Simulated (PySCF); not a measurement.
**B₂NH₇: electronic structure in real space**

For B₂NH₇, the scripts below compute its lowest excited states, see where an electron leaves and enters and pull one bond apart with RHF, UHF and CASSCF.

Computed with PySCF 2.14.0. Level: levels as typed in each script, gas phase, geometry from GFN2-xTB.

## Step 1: The system as given

SMILES `B[NH2+][BH3-]`, 10 atoms, charge 0, spin multiplicity 1.

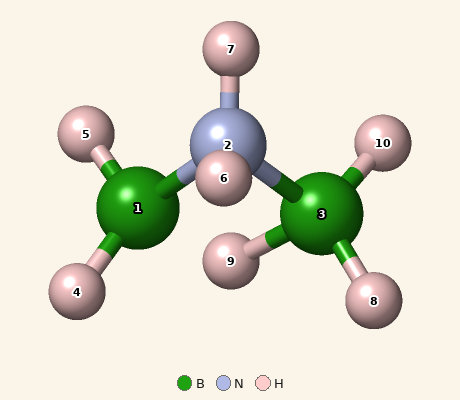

The geometry (boron green, nitrogen light blue, hydrogen pink); atoms are numbered from 1 in the order of the file.

As a file:

```xyz
10

B    -0.9684   -0.4441    0.0000
N     0.0000    0.7669    0.0001
B     0.9685   -0.4440   -0.0001
H    -1.5635   -0.5647    1.0101
H    -1.5637   -0.5643   -1.0101
H     0.0002    1.3489    0.8252
H    -0.0003    1.3491   -0.8250
H     1.5635   -0.5649    1.0100
H    -0.0002   -1.3674   -0.0001
H     1.5636   -0.5645   -1.0102
```

## Step 2: Excited states (CAM-B3LYP/def2-svpd)

input.py reads:

```python
import numpy as np
from pyscf import gto, scf, dft, tdscf
from pyscf.scf import atom_ks, atom_hf
from scipy.linalg import block_diag

def solve(mol, dm0=None, hcore=None):
    mf = (dft.UKS if mol.spin else dft.RKS)(mol, xc='camb3lyp')
    mf.grids.level = 3
    mf = mf.density_fit(auxbasis='def2-universal-jkfit')
    mf.conv_tol, mf.max_cycle = 1e-8, 80
    if hcore is not None:
        mf.get_hcore = lambda *args: hcore
    mf.kernel(dm0)
    if not mf.converged:
        mf = mf.newton().run(mf.mo_coeff, mf.mo_occ, max_cycle=30)
    assert mf.converged, 'SCF not converged'
    return mf

mol = gto.M(atom='''
B     -0.96840    -0.44408    -0.00001
N      0.00002     0.76689     0.00007
B      0.96846    -0.44400    -0.00006
H     -1.56349    -0.56474     1.01012
H     -1.56366    -0.56426    -1.01014
H      0.00019     1.34894     0.82519
H     -0.00028     1.34907    -0.82500
H      1.56350    -0.56493     1.01004
H     -0.00023    -1.36741    -0.00010
H      1.56356    -0.56445    -1.01022
''', basis='def2-svpd', charge=0, spin=0, verbose=4)
mf = solve(mol)
td = mf.TDDFT()
td.nstates, td.singlet, td.conv_tol = 4, False, 1e-5
td.kernel()
td.analyze()
x, y = np.array([p[0] for p in td.xy]), np.array([p[1] + 0 * p[0] for p in td.xy])
f, mu = np.zeros(len(td.e)), np.zeros((len(td.e), 3))
nto = [td.get_nto(state=i + 1, verbose=4) for i in range(len(td.e))]
# spherically averaged free atoms, for the promolecule
atm = atom_ks.get_atm_nrks(mol, xc='camb3lyp')
pro = block_diag(*[(atm[a[0]][2] * atm[a[0]][3]) @ atm[a[0]][2].T for a in mol._atom])
np.savez('result.npz', e=td.e, f=f, ok=td.converged, w=[n[0] for n in nto], nto=[n[1] for n in nto], x=x, y=y, c=mf.mo_coeff, occ=mf.mo_occ, eps=mf.mo_energy, pro=pro, mu=mu)
```

Started as:

```sh
$ OMP_NUM_THREADS=1 python input.py
```

Log:

```text
[ENV] PYSCF_TMPDIR <dir>
[ENV] PYSCF_MAX_MEMORY 1375
[INPUT] verbose = 4
[INPUT] num. atoms = 10
[INPUT] num. electrons = 24
[INPUT] charge = 0
[INPUT] spin (= nelec alpha-beta = 2S) = 0
[INPUT] symmetry False subgroup None
[INPUT] Mole.unit = angstrom
[INPUT] Symbol           X                Y                Z      unit          X                Y                Z       unit  Magmom
[INPUT]  1 B     -0.968400000000  -0.444080000000  -0.000010000000 AA   -1.830010779029  -0.839189577397  -0.000018897261 Bohr   0.0
[INPUT]  2 N      0.000020000000   0.766890000000   0.000070000000 AA    0.000037794522   1.449212067668   0.000132280829 Bohr   0.0
[INPUT]  3 B      0.968460000000  -0.444000000000  -0.000060000000 AA    1.830124162596  -0.839038399307  -0.000113383567 Bohr   0.0
[INPUT]  4 H     -1.563490000000  -0.564740000000   1.010120000000 AA   -2.954567898496  -1.067203931587   1.908850152946 Bohr   0.0
[INPUT]  5 H     -1.563660000000  -0.564260000000  -1.010140000000 AA   -2.954889151937  -1.066296863047  -1.908887947468 Bohr   0.0
[INPUT]  6 H      0.000190000000   1.348940000000   0.825190000000 AA    0.000359047964   2.549127158471   1.559383100730 Bohr   0.0
[INPUT]  7 H     -0.000280000000   1.349070000000  -0.825000000000 AA   -0.000529123315   2.549372822867  -1.559024052766 Bohr   0.0
[INPUT]  8 H      1.563500000000  -0.564930000000   1.010040000000 AA    2.954586795757  -1.067562979551   1.908698974856 Bohr   0.0
[INPUT]  9 H     -0.000230000000  -1.367410000000  -0.000100000000 AA   -0.000434637009  -2.584030399992  -0.000188972612 Bohr   0.0
[INPUT] 10 H      1.563560000000  -0.564450000000  -1.010220000000 AA    2.954700179325  -1.066655911011  -1.909039125558 Bohr   0.0

nuclear repulsion = 72.3197779288292
number of shells = 52
number of NR pGTOs = 160
number of NR cGTOs = 116
basis = def2-svpd
ecp = {}

******** <class 'pyscf.df.df_jk.DFRKS'> ********
method = DFRKS
initial guess = minao
damping factor = 0
level_shift factor = 0
DIIS = <class 'pyscf.scf.diis.CDIIS'>
diis_start_cycle = 1
diis_space = 8
diis_damp = 0
SCF conv_tol = 1e-08
SCF conv_tol_grad = None
SCF max_cycles = 80
direct_scf = False
XC library pyscf.dft.libxc version 7.0.0
    S. Lehtola, C. Steigemann, M. J.T. Oliveira, and M. A.L. Marques.,  SoftwareX 7, 1–5 (2018)
XC functionals = camb3lyp
    T. Yanai, D. P. Tew, and N. C. Handy.,  Chem. Phys. Lett. 393, 51 (2004)
radial grids:
    Treutler-Ahlrichs [JCP 102, 346 (1995); DOI:10.1063/1.469408] (M4) radial grids

becke partition: Becke, JCP 88, 2547 (1988); DOI:10.1063/1.454033
pruning grids: <function nwchem_prune at 0xe63673ee7600>
grids dens level: 3
symmetrized grids: False
atomic radii adjust function: <function treutler_atomic_radii_adjust at 0xe63673f1c540>
small_rho_cutoff = 0
Set gradient conv threshold to 0.0001
Initial guess from minao.
tot grids = 110656
******** <class 'pyscf.df.df.DF'> ********
auxbasis = def2-universal-jkfit
******** <class 'pyscf.df.df.DF'> ********
auxbasis = auxmol.basis = def2-universal-jkfit
init E= -108.798751740666
  HOMO = -0.376329544834326  LUMO = 0.00487128850556218  gap/eV = 10.37300
cycle= 1 E= -108.532555363881  delta_E= 0.266  |g|= 0.23  |ddm|= 5.47
  HOMO = -0.359095264523149  LUMO = 0.0260076046638917  gap/eV = 10.47918
cycle= 2 E= -108.549018262373  delta_E= -0.0165  |g|= 0.112  |ddm|= 0.717
  HOMO = -0.383451329670225  LUMO = 0.0273656949408498  gap/eV = 11.17890
cycle= 3 E= -108.55167544572  delta_E= -0.00266  |g|= 0.044  |ddm|= 0.303
  HOMO = -0.383686675927292  LUMO = 0.030505177237548  gap/eV = 11.27073
cycle= 4 E= -108.552101919951  delta_E= -0.000426  |g|= 0.013  |ddm|= 0.084
  HOMO = -0.382310985529211  LUMO = 0.0300431481173318  gap/eV = 11.22073
cycle= 5 E= -108.552140249516  delta_E= -3.83e-05  |g|= 0.00224  |ddm|= 0.0214
  HOMO = -0.38250065011778  LUMO = 0.0299187306068527  gap/eV = 11.22250
cycle= 6 E= -108.552141920968  delta_E= -1.67e-06  |g|= 0.000217  |ddm|= 0.00806
  HOMO = -0.382480883568217  LUMO = 0.0299180288437668  gap/eV = 11.22195
cycle= 7 E= -108.552141947389  delta_E= -2.64e-08  |g|= 2.82e-05  |ddm|= 0.00123
  HOMO = -0.382482444886633  LUMO = 0.0299212391969377  gap/eV = 11.22208
cycle= 8 E= -108.552141947971  delta_E= -5.82e-10  |g|= 5.68e-06  |ddm|= 0.0002
  HOMO = -0.382483087602276  LUMO = 0.0299205350986105  gap/eV = 11.22207
Extra cycle  E= -108.552141947989  delta_E= -1.8e-11  |g|= 2.35e-06  |ddm|= 3.94e-05
converged SCF energy = -108.552141947989

******** <class 'pyscf.tdscf.rks.TDDFT'> for <class 'pyscf.df.df_jk.DFRKS'> ********
nstates = 4 triplet
deg_eia_thresh = 1.000e-03
wfnsym = None
conv_tol = 1e-05
eigh lindep = 1e-12
eigh level_shift = 0
eigh max_cycle = 100

Excitation energies (eV)
[8.03416942 8.06935213 8.39537552 8.62315894]

** Triplet excitation energies and oscillator strengths **
Excited State   1:      8.03417 eV    154.32 nm  f=0.0000
      11 -> 14        0.19266
      11 -> 17       -0.10505
      12 -> 13        0.64357
Excited State   2:      8.06935 eV    153.65 nm  f=0.0000
      11 -> 13        0.30059
      12 -> 14        0.48240
      12 -> 17       -0.36748
      12 -> 22       -0.10837
Excited State   3:      8.39538 eV    147.68 nm  f=0.0000
       9 -> 14       -0.10195
      10 -> 13        0.64998
      10 -> 15        0.16536
Excited State   4:      8.62316 eV    143.78 nm  f=0.0000
      11 -> 13        0.59050
      11 -> 18       -0.15762
      12 -> 14       -0.16383
      12 -> 17        0.24480

** Transition electric dipole moments (AU) **
state          X           Y           Z        Dip. S.      Osc.
  1         0.0000      0.0000      0.0000      0.0000      0.0000
  2         0.0000      0.0000      0.0000      0.0000      0.0000
  3         0.0000      0.0000      0.0000      0.0000      0.0000
  4         0.0000      0.0000      0.0000      0.0000      0.0000

** Transition velocity dipole moments (imaginary part, AU) **
state          X           Y           Z        Dip. S.      Osc.
  1        -0.0000     -0.0000     -0.0000      0.0000      0.0000
  2        -0.0000     -0.0000     -0.0000      0.0000      0.0000
  3        -0.0000     -0.0000     -0.0000      0.0000      0.0000
  4        -0.0000     -0.0000     -0.0000      0.0000      0.0000

** Transition magnetic dipole moments (imaginary part, AU) **
state          X           Y           Z
  1        -0.0000     -0.0000     -0.0000
  2        -0.0000     -0.0000     -0.0000
  3        -0.0000     -0.0000     -0.0000
  4        -0.0000     -0.0000     -0.0000
State 1: 8.03417 eV  NTO largest component 0.881017769661829
    occ-NTO: 0.999972 (MO #12)
    vir-NTO: 0.969415 (MO #13)
State 2: 8.06935 eV  NTO largest component 0.7723608263278319
    occ-NTO: 0.999932 (MO #12)
    vir-NTO: 0.775793 (MO #14) + -0.590971 (MO #17)
State 3: 8.39538 eV  NTO largest component 0.9364664515148854
    occ-NTO: 0.994105 (MO #10)
    vir-NTO: 0.954273 (MO #13)
State 4: 8.62316 eV  NTO largest component 0.7724081554167356
    occ-NTO: 0.997381 (MO #11)
    vir-NTO: 0.952650 (MO #13)
Spherically averaged atomic KS for {'N', 'H', 'B'}

******** <class 'pyscf.scf.atom_ks.AtomSphAverageRKS'> ********
method = AtomSphAverageRKS
initial guess = vsap
damping factor = 0
level_shift factor = 0
diis_start_cycle = 1
diis_space = 12
SCF conv_tol = 1e-09
SCF conv_tol_grad = None
SCF max_cycles = 50
direct_scf = True
direct_scf_tol = 1e-13
XC library pyscf.dft.libxc version 7.0.0
    S. Lehtola, C. Steigemann, M. J.T. Oliveira, and M. A.L. Marques.,  SoftwareX 7, 1–5 (2018)
XC functionals = camb3lyp
    T. Yanai, D. P. Tew, and N. C. Handy.,  Chem. Phys. Lett. 393, 51 (2004)
radial grids:
    Treutler-Ahlrichs [JCP 102, 346 (1995); DOI:10.1063/1.469408] (M4) radial grids

becke partition: Becke, JCP 88, 2547 (1988); DOI:10.1063/1.454033
pruning grids: <function nwchem_prune at 0xe63673ee7600>
grids dens level: 3
symmetrized grids: False
atomic radii adjust function: <function treutler_atomic_radii_adjust at 0xe63673f1c540>
User specified grid scheme (100, 434)
small_rho_cutoff = 0
Set gradient conv threshold to 3.16228e-05
tot grids = 24752
init E= 47.8027412810476
cycle= 1 E= 47.8006479685074  delta_E= -0.00209  |g|=    0  |ddm|= 0.0922
cycle= 2 E= 47.8005296006886  delta_E= -0.000118  |g|=    0  |ddm|= 0.0528
cycle= 3 E= 47.8005179063868  delta_E= -1.17e-05  |g|=    0  |ddm|= 0.0126
cycle= 4 E= 47.8005166396644  delta_E= -1.27e-06  |g|=    0  |ddm|= 0.00466
cycle= 5 E= 47.8005164984584  delta_E= -1.41e-07  |g|=    0  |ddm|= 0.00154
cycle= 6 E= 47.8005164825653  delta_E= -1.59e-08  |g|=    0  |ddm|= 0.00051
cycle= 7 E= 47.8005164807708  delta_E= -1.79e-09  |g|=    0  |ddm|= 0.000175
cycle= 8 E= 47.8005164805622  delta_E= -2.09e-10  |g|=    0  |ddm|= 3.04e-05
Extra cycle  E= 47.8005164805444  delta_E= -1.78e-11  |g|=    0  |ddm|= 1.7e-05
Atomic HF for atom  B  converged. SCF energy = 47.8005164805444

******** <class 'pyscf.scf.atom_ks.AtomSphAverageRKS'> ********
method = AtomSphAverageRKS
initial guess = vsap
damping factor = 0
level_shift factor = 0
diis_start_cycle = 1
diis_space = 12
SCF conv_tol = 1e-09
SCF conv_tol_grad = None
SCF max_cycles = 50
direct_scf = True
direct_scf_tol = 1e-13
XC library pyscf.dft.libxc version 7.0.0
    S. Lehtola, C. Steigemann, M. J.T. Oliveira, and M. A.L. Marques.,  SoftwareX 7, 1–5 (2018)
XC functionals = camb3lyp
    T. Yanai, D. P. Tew, and N. C. Handy.,  Chem. Phys. Lett. 393, 51 (2004)
radial grids:
    Treutler-Ahlrichs [JCP 102, 346 (1995); DOI:10.1063/1.469408] (M4) radial grids

becke partition: Becke, JCP 88, 2547 (1988); DOI:10.1063/1.454033
pruning grids: <function nwchem_prune at 0xe63673ee7600>
grids dens level: 3
symmetrized grids: False
atomic radii adjust function: <function treutler_atomic_radii_adjust at 0xe63673f1c540>
User specified grid scheme (100, 434)
small_rho_cutoff = 0
Set gradient conv threshold to 3.16228e-05
tot grids = 24536
init E= 18.1134770072506
cycle= 1 E= 18.1073455726343  delta_E= -0.00613  |g|=    0  |ddm|= 0.282
cycle= 2 E= 18.1056543913375  delta_E= -0.00169  |g|=    0  |ddm|= 0.14
cycle= 3 E= 18.1048138052885  delta_E= -0.000841  |g|=    0  |ddm|= 0.071
cycle= 4 E= 18.1047434617723  delta_E= -7.03e-05  |g|=    0  |ddm|= 0.029
cycle= 5 E= 18.1047082716624  delta_E= -3.52e-05  |g|=    0  |ddm|= 0.0145
cycle= 6 E= 18.1047054477693  delta_E= -2.82e-06  |g|=    0  |ddm|= 0.0058
cycle= 7 E= 18.1047040373325  delta_E= -1.41e-06  |g|=    0  |ddm|= 0.0029
cycle= 8 E= 18.1047039242081  delta_E= -1.13e-07  |g|=    0  |ddm|= 0.00116
cycle= 9 E= 18.1047038677331  delta_E= -5.65e-08  |g|=    0  |ddm|= 0.00058
cycle= 10 E= 18.1047038632019  delta_E= -4.53e-09  |g|=    0  |ddm|= 0.000232
cycle= 11 E= 18.1047038607248  delta_E= -2.48e-09  |g|=    0  |ddm|= 7.28e-05
cycle= 12 E= 18.1047038606647  delta_E= -6.01e-11  |g|=    0  |ddm|= 9.35e-06
Extra cycle  E= 18.1047038606596  delta_E= -5.11e-12  |g|=    0  |ddm|= 7.81e-06
Atomic HF for atom  N  converged. SCF energy = 18.1047038606596

******** <class 'pyscf.scf.atom_ks.AtomSphAverageRKS'> ********
method = AtomSphAverageRKS
initial guess = vsap
damping factor = 0
level_shift factor = 0
diis_start_cycle = 1
diis_space = 12
SCF conv_tol = 1e-09
SCF conv_tol_grad = None
SCF max_cycles = 50
direct_scf = True
direct_scf_tol = 1e-13
XC library pyscf.dft.libxc version 7.0.0
    S. Lehtola, C. Steigemann, M. J.T. Oliveira, and M. A.L. Marques.,  SoftwareX 7, 1–5 (2018)
XC functionals = camb3lyp
    T. Yanai, D. P. Tew, and N. C. Handy.,  Chem. Phys. Lett. 393, 51 (2004)
radial grids:
    Treutler-Ahlrichs [JCP 102, 346 (1995); DOI:10.1063/1.469408] (M4) radial grids

becke partition: Becke, JCP 88, 2547 (1988); DOI:10.1063/1.454033
pruning grids: <function nwchem_prune at 0xe63673ee7600>
grids dens level: 3
symmetrized grids: False
atomic radii adjust function: <function treutler_atomic_radii_adjust at 0xe63673f1c540>
User specified grid scheme (100, 434)
small_rho_cutoff = 0
Set gradient conv threshold to 3.16228e-05
tot grids = 26240
init E= 71.9145076376136
cycle= 1 E= 71.9082580281147  delta_E= -0.00625  |g|=    0  |ddm|= 0.183
cycle= 2 E= 71.9082567933215  delta_E= -1.23e-06  |g|=    0  |ddm|= 0.00255
cycle= 3 E= 71.9082567926141  delta_E= -7.07e-10  |g|=    0  |ddm|= 6.1e-05
Extra cycle  E= 71.9082567926137  delta_E= -4.12e-13  |g|=    0  |ddm|= 1.45e-06
Atomic HF for atom  H  converged. SCF energy = 71.9082567926137
```

Wall time 7.6 min (1 thread of Arm Neoverse V2, shared host); peak memory 0.66 GiB.

The free atoms at the end serve only for the promolecule density; their printed energies are not used.

## Step 3: Post-processing

Full linear response triplet states:

| state | energy (eV) | leading pair's weight |
| --- | --- | --- |
| T1 | 8.03 | 0.88 |
| T2 | 8.07 | 0.77 |
| T3 | 8.39 | 0.94 |
| T4 | 8.62 | 0.77 |

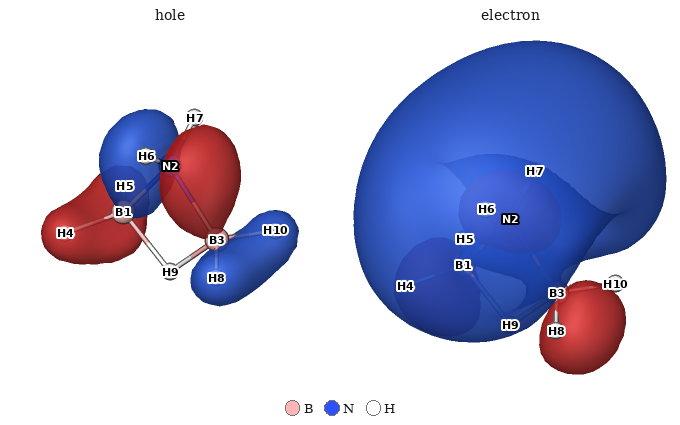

Leading natural transition orbital pair of T₃ (full linear response triplet states); the surfaces enclose about 78 % of each orbital's density.

> What kind of excitation is it, and where does it lie?

8.39 eV (148 nm), spin-forbidden from the singlet ground state, σ or n → spatially extended orbital; the leading pair carries 94 %; hole on N2 (42 %), B1 and B3 (15 % each) and H4, H5, H8 and H10 (5 % each), electron on H6 and H7 (25 % each), N2 (14 %) and B1 and B3 (10 % each); their centroids lie 1.1 Å apart. In canonical orbitals it is mainly HOMO−2 → LUMO (84 %). The HOMO–LUMO gap is 11.22 eV.

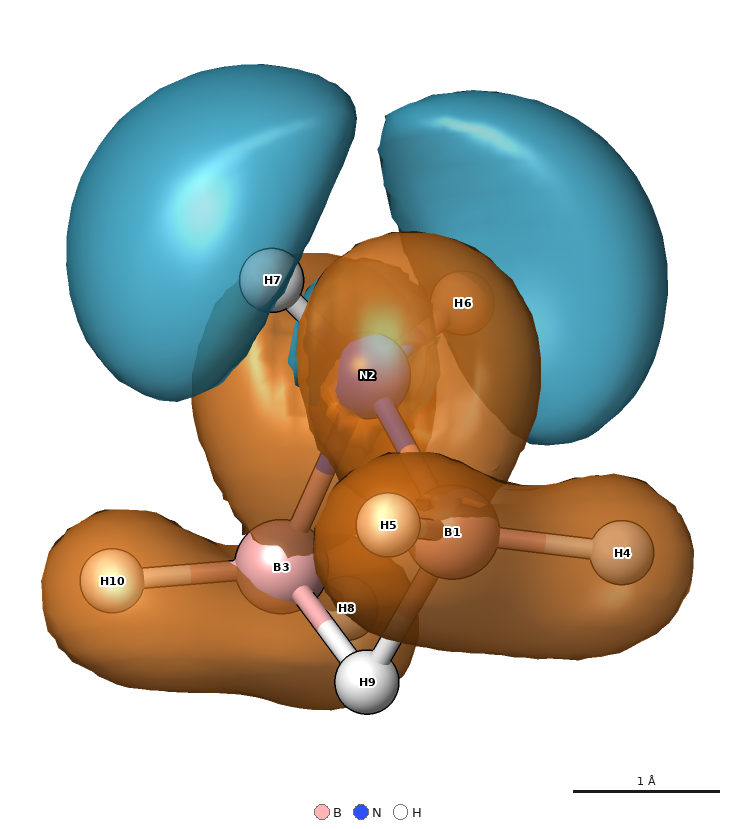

Unrelaxed difference density of T₃ less the ground state (full linear response triplet states), ±0.015 e/Å³; light blue: gain, orange: loss.

> How does the charge move on excitation?

0.78 e is displaced in all, of which about 0.4 e passes between atoms: N2 (0.28 e) and B1 and B3 (0.05 e each) lose electrons and H6 and H7 (0.22 e each) gain them. The state: 8.39 eV (148 nm), spin-forbidden from the singlet ground state, σ or n → spatially extended orbital; the leading pair carries 94 %; hole on N2 (42 %), B1 and B3 (15 % each) and H4, H5, H8 and H10 (5 % each), electron on H6 and H7 (25 % each), N2 (14 %) and B1 and B3 (10 % each); their centroids lie 1.1 Å apart.

(Continued in part 2 of 3.)
